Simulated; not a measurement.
# AlO− (quintet): one geometry, many settings

Aim: run AlO− (quintet) at one geometry under a spread of methods and options, and see what each costs and gives.

Computed with an electronic-structure code, Gaussian basis. Level: the settings change from run to run.

28 further runs of the same task are left out: 7 for a known fault of the program, 8 that didn't finish, 13 set aside as unsound or not needed.

### 1 The geometry

The geometry is a PBE0/def2-TZVPD stationary point (not a proven minimum) of the parent state, kept for this charge and spin.

2 atoms, charge -1, spin multiplicity 5.

Atoms are counted from 1 here; the program's logs count them from 0.

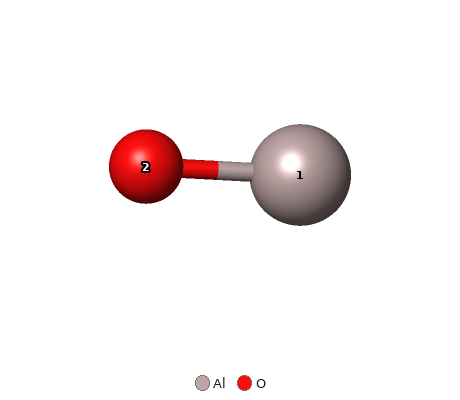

The geometry (aluminium light grey, oxygen red); atoms are numbered from 1 in the order of the file.

### 2 NEVPT2(4,8)/6-31G

Contents of in.yaml:

```yaml
crystal:
  periodic: [false, false, false]
  atoms:
    - {symbol: Al, position_ang: [0.000000, 0.000000, 0.000000]}
    - {symbol: O, position_ang: [0.000000, 0.000000, 1.656900]}
basis:
  gaussian: {orbitals: 6-31G, point_charges: [{charge: 1.00, position_ang: [3.425, 0.901, 0.671]}]}
total_charge: -1
magnetization: {spin_polarized: false, initial_magnetization: 4}
correlation: {method: sc_nevpt2, electrons: outside_noble_gas, active_space: {window: {electrons: 4, orbitals: 8}, states: [{multiplicity: 5, weights: [0.5, 1, 1, 1]}], root: 2}}
```

Run with:

```console
> dft run in.yaml --threads 1 --pin off --events-out ev --progress --plain --max-ram 2393MiB
```

The log of the run:

```text
Functional definition: HF
  name "HF"
  cite "Fock, Z. Phys. 61, 126 (1930) doi:10.1007/BF01340294"
  parent pbe
  exchange = exact_x
  correlation = 0
392 factors; integrals over basis functions are off by at most 8.2e-8 eV
mean field evaluation 1: about -8613.3371 eV, gradient 3.7e1 eV
mean field evaluation 2: about -8613.5919 eV, gradient 3.6e1 eV
mean field evaluation 4: about -8619.4016 eV, gradient 8.1e0 eV
mean field evaluation 8: about -8619.7393 eV, gradient 2.2e-1 eV
mean field evaluation 16: about -8619.1150 eV, gradient 6.3e0 eV
mean field evaluation 32: about -8619.6198 eV, gradient 1.2e0 eV
mean field evaluation 64: about -8615.2469 eV, gradient 2.6e1 eV
mean field evaluation 96: about -8619.3046 eV, gradient 1.7e0 eV
mean field -8619.74006504 eV, -316.7696047207 hartree, gradient 5.6e-6 eV, S^2 6.000000; 8 other end points of the search recorded, 0 dependent functions left out
reference -8619.74006504 eV, -316.7696047207 hartree; 13, 9 occupied and 9, 13 virtual orbitals, 392 factors
state -8619.77056341 eV, -316.7707255148 hartree
state -8617.04494068 eV, -316.6705607270 hartree
state -8616.55697189 eV, -316.6526282048 hartree
state -8615.01031588 eV, -316.5957896449 hartree
state -8619.77056341 eV, -316.7707255148 hartree; corrected -8622.40432206 eV, -316.8675143601 hartree
state -8617.04494068 eV, -316.6705607270 hartree; corrected -8619.84910728 eV, -316.7736119489 hartree
state -8616.55697189 eV, -316.6526282048 hartree; corrected -8619.32239192 eV, -316.7542555164 hartree
state -8615.01031588 eV, -316.5957896449 hartree; corrected -8617.69048200 eV, -316.6942839330 hartree
Total energy: -8619.32239192 eV, -316.7542555164 hartree
```

It took 1.1 s on 1 thread of Intel Xeon 6975P-C, shared host.

From the report: 70 determinants; active occupations (of the averaged states) 1.00, 1.00, 0.72, 0.57, 0.43, 0.28, 0.00, 0.00.

### 3 NEVPT2(4,6)/def2-SVP

Contents of in.yaml:

```yaml
crystal:
  periodic: [false, false, false]
  atoms:
    - {symbol: Al, position_ang: [0.000000, 0.000000, 0.000000]}
    - {symbol: O, position_ang: [0.000000, 0.000000, 1.656900]}
basis:
  gaussian: {orbitals: def2-SVP, fitting: {mean_field: def2-universal-jkfit}, point_charges: [{charge: -1.00, position_ang: [4.095, 0.618, 0.402]}]}
total_charge: -1
magnetization: {spin_polarized: false, initial_magnetization: 4}
correlation: {method: sc_nevpt2, electrons: all, active_space: {window: {electrons: 4, orbitals: 6}}}
output: {forces: true}
```

Same command.

The log of the run, cut to the lines that bear on the results:

```text
Functional definition: HF
  name "HF"
  cite "Fock, Z. Phys. 61, 126 (1930) doi:10.1007/BF01340294"
  parent pbe
[...]
205 factors; integrals over basis functions are off by at most 9.7e-2 eV
[...]
mean field -8609.41854111 eV, -316.3902957121 hartree, gradient 2.3e-6 eV, S^2 6.000000; 9 other end points of the search recorded, 0 dependent functions left out
reference -8609.41854111 eV, -316.3902957121 hartree; 13, 9 occupied and 19, 23 virtual orbitals, 205 factors
state -8609.47545000 eV, -316.3923870753 hartree
state -8609.47545000 eV, -316.3923870753 hartree; corrected -8614.14073513 eV, -316.5638331419 hartree
[...]
Total energy: -8614.14073513 eV, -316.5638331419 hartree
Atom 0 at     0.000000     0.000000     0.000000 Å, force    -0.645558    -0.097425    -5.550751 eV/Å
Atom 1 at     0.000000     0.000000     1.656900 Å, force     0.006043     0.000912     5.485525 eV/Å
Dipole moment:     0.328416     0.049564     0.227159 e Å
```

Run time: 0.72 s. Hardware: 1 thread of Intel Xeon 6975P-C, shared host.

From the report: 15 determinants; active occupations 1.00, 1.00, 1.00, 1.00, 0.00, 0.00.

### 4 NEVPT2(4,8)/6-31++G**

Contents of in.yaml:

```yaml
crystal:
  periodic: [false, false, false]
  atoms:
    - {symbol: Al, position_ang: [0.000000, 0.000000, 0.000000]}
    - {symbol: O, position_ang: [0.000000, 0.000000, 1.656900]}
basis:
  gaussian: {orbitals: "6-31++G**"}
total_charge: -1
magnetization: {spin_polarized: false, initial_magnetization: 4}
correlation: {method: sc_nevpt2, electrons: outside_noble_gas, active_space: {window: {electrons: 4, orbitals: 8}, states: [{multiplicity: 5, weights: [1, 0.5, 1]}]}}
```

Launched as before.

The log of the run, cut to the lines that bear on the results:

```text
Functional definition: HF
  name "HF"
  cite "Fock, Z. Phys. 61, 126 (1930) doi:10.1007/BF01340294"
  parent pbe
[...]
610 factors; integrals over basis functions are off by at most 8.4e-8 eV
[...]
mean field -8616.89056372 eV, -316.6648874784 hartree, gradient 2.3e-6 eV, S^2 6.000000; 5 other end points of the search recorded, 0 dependent functions left out
reference -8616.89056372 eV, -316.6648874784 hartree; 13, 9 occupied and 29, 33 virtual orbitals, 610 factors
state -8616.99567010 eV, -316.6687500666 hartree
state -8615.41899871 eV, -316.6108084617 hartree
state -8615.21002227 eV, -316.6031287194 hartree
state -8616.99567010 eV, -316.6687500666 hartree; corrected -8621.45129866 eV, -316.8324913960 hartree
state -8615.41899871 eV, -316.6108084617 hartree; corrected -8619.98546396 eV, -316.7786229644 hartree
state -8615.21002227 eV, -316.6031287194 hartree; corrected -8619.76436085 eV, -316.7704975752 hartree
state -8616.93893161 eV, -316.6666649658 hartree
state -8615.36637672 eV, -316.6088746395 hartree
state -8615.25691373 eV, -316.6048519487 hartree
state -8616.93893161 eV, -316.6666649658 hartree; corrected -8621.42288652 eV, -316.8314472692 hartree
state -8615.36637672 eV, -316.6088746395 hartree; corrected -8619.96772976 eV, -316.7779712448 hartree
state -8615.25691373 eV, -316.6048519487 hartree; corrected -8619.72306514 eV, -316.7689799856 hartree
state -8616.99567010 eV, -316.6687500666 hartree; corrected -8621.45129866 eV, -316.8324913960 hartree
state -8615.41899871 eV, -316.6108084617 hartree; corrected -8619.98546396 eV, -316.7786229644 hartree
state -8615.21002227 eV, -316.6031287194 hartree; corrected -8619.76436085 eV, -316.7704975752 hartree
[...]
Total energy: -8620.48335659 eV, -316.7969201813 hartree
```

Run time: 3.7 s. Hardware: 1 thread of Intel Xeon 6975P-C, shared host.

From the report: 20 determinants; active occupations (of the averaged states) 1.00, 0.99, 0.79, 0.60, 0.60, 0.01, 0.01, 0.01.

### 5 CASSCF(10,7)/cc-pVDZ

Contents of in.yaml:

```yaml
crystal:
  periodic: [false, false, false]
  atoms:
    - {symbol: Al, position_ang: [0.000000, 0.000000, 0.000000]}
    - {symbol: O, position_ang: [0.000000, 0.000000, 1.656900]}
basis:
  gaussian: {orbitals: cc-pVDZ}
total_charge: -1
magnetization: {spin_polarized: false, initial_magnetization: 4}
correlation: {active_space: {window: {electrons: 10, orbitals: 7}}}
output: {forces: true}
```

The command is unchanged.

The log of the run, cut to the lines that bear on the results:

```text
Functional definition: HF
  name "HF"
  cite "Fock, Z. Phys. 61, 126 (1930) doi:10.1007/BF01340294"
  parent pbe
[...]
311 factors; integrals over basis functions are off by at most 5.8e-4 eV
[...]
mean field -8616.77571913 eV, -316.6606670177 hartree, gradient 2.1e-6 eV, S^2 6.000000; 5 other end points of the search recorded, 0 dependent functions left out
reference -8616.77571913 eV, -316.6606670177 hartree; 13, 9 occupied and 19, 23 virtual orbitals, 311 factors
state -8616.78200376 eV, -316.6608979735 hartree
[...]
Total energy: -8616.78200376 eV, -316.6608979735 hartree
Atom 0 at     0.000000     0.000000     0.000000 Å, force    -0.000000    -0.000000    -5.609408 eV/Å
Atom 1 at     0.000000     0.000000     1.656900 Å, force     0.000000     0.000000     5.609408 eV/Å
Dipole moment:     0.000000     0.000000     0.265631 e Å
```

It took 0.87 s on 1 thread of Intel Xeon 6975P-C, shared host.

From the report: 35 determinants; active occupations 2.00, 2.00, 2.00, 1.00, 1.00, 1.00, 1.00.

### 6 CCSD(T) on UHF/aug-cc-pVDZ

Contents of in.yaml:

```yaml
crystal:
  periodic: [false, false, false]
  atoms:
    - {symbol: Al, position_ang: [0.000000, 0.000000, 0.000000]}
    - {symbol: O, position_ang: [0.000000, 0.000000, 1.656900]}
basis:
  gaussian: {orbitals: aug-cc-pVDZ}
total_charge: -1
magnetization: {spin_polarized: true, initial_magnetization: 4}
correlation: {method: ccsd_t, electrons: valence}
output: {forces: true}
```

Same command.

The log of the run, cut to the lines that bear on the results:

```text
Functional definition: HF
  name "HF"
  cite "Fock, Z. Phys. 61, 126 (1930) doi:10.1007/BF01340294"
  parent pbe
[...]
492 factors; integrals over basis functions are off by at most 7.1e-4 eV
[...]
mean field -8617.71984199 eV, -316.6953628930 hartree, gradient 2.2e-6 eV, S^2 6.008305; 24 other end points of the search recorded, 0 dependent functions left out
determinant -8617.71984199 eV, -316.6953628930 hartree, with singles and doubles -8623.06192110 eV, -316.8916806790 hartree
determinant -8616.69114482 eV, -316.6575589692 hartree, with singles and doubles -8621.97887703 eV, -316.8518795436 hartree
determinant -8616.44606613 eV, -316.6485524934 hartree, with singles and doubles -8621.71799681 eV, -316.8422923724 hartree
determinant -8616.31025120 eV, -316.6435613868 hartree, with singles and doubles -8621.47916030 eV, -316.8335152925 hartree
[...]
determinant -8614.54612149 eV, -316.5787308157 hartree, with singles and doubles -8619.93562772 eV, -316.7767915166 hartree
6 core orbitals not correlated: weight in the atoms' cores, before any rotation towards them, 1.000 or more for the frozen orbitals, at most 0.000 for the correlated occupied ones
reference -8617.71984199 eV, -316.6953628930 hartree; 7, 3 occupied and 37, 41 virtual orbitals, 492 factors
second order -4.83172779 eV of doubles, -0.00000000 eV of singles
cycle   1  -5.34321921 eV  change   -1.1e-3 eV  update   1.2e-3
[...]
cycle  12  -5.34373353 eV  change   -1.1e-7 eV  update   7.1e-7
perturbative correction -0.13991546 eV, -0.0051417982 hartree
[...]
Total energy: -8623.20349098 eV, -316.8968832763 hartree
Atom 0 at     0.000000     0.000000     0.000000 Å, force     0.000000    -0.000000    -5.571481 eV/Å
Atom 1 at     0.000000     0.000000     1.656900 Å, force    -0.000000     0.000000     5.571481 eV/Å
Dipole moment:     0.000000    -0.000000     0.613431 e Å
```

It took 11 s on 1 thread of Intel Xeon 6975P-C, shared host.

From the report: ⟨S²⟩ of the determinant 6.008 (pure quintet: 6.00); correlation -5.4836 eV; T1 0.021; largest double amplitude 0.07.

### 7 The runs in one table

Where basis and cores are those of an earlier UCCSDT(Q)/aug-cc-pVDZ run (-8623.2357 eV), and the state is the same kind, the miss against it is given.

```csv
level,correlated,functions,energy (eV),from UCCSDT(Q) (meV),time
"NEVPT2(4,8)/6-31G (excited root 2 of an average, beside a point charge)",outside noble gas,22,-8619.3224,,1.1 s
"NEVPT2(4,6)/def2-SVP (beside a point charge)",all,32,-8614.1407,,0.72 s
"NEVPT2(4,8)/6-31++G** (mean of several states)",outside noble gas,42,-8620.4834,,3.7 s
"CASSCF(10,7)/cc-pVDZ",,32,-8616.7820,,0.87 s
CCSD(T) on UHF/aug-cc-pVDZ,valence,50,-8623.2035,32.2,11 s
```

### 8 Results

| quantity | value |
| --- | --- |
| runs | 5 |
| quickest | NEVPT2(4,6)/def2-SVP (beside a point charge), 0.72 s |
| slowest | CCSD(T) on UHF/aug-cc-pVDZ, 11 s |

**Reading.** Total energies in different bases, with other cores or another treatment of relativity can't be set against each other. CCSD(T) on UHF/aug-cc-pVDZ took 15 times as long as NEVPT2(4,6)/def2-SVP (beside a point charge); the jobs differ in more than the method.
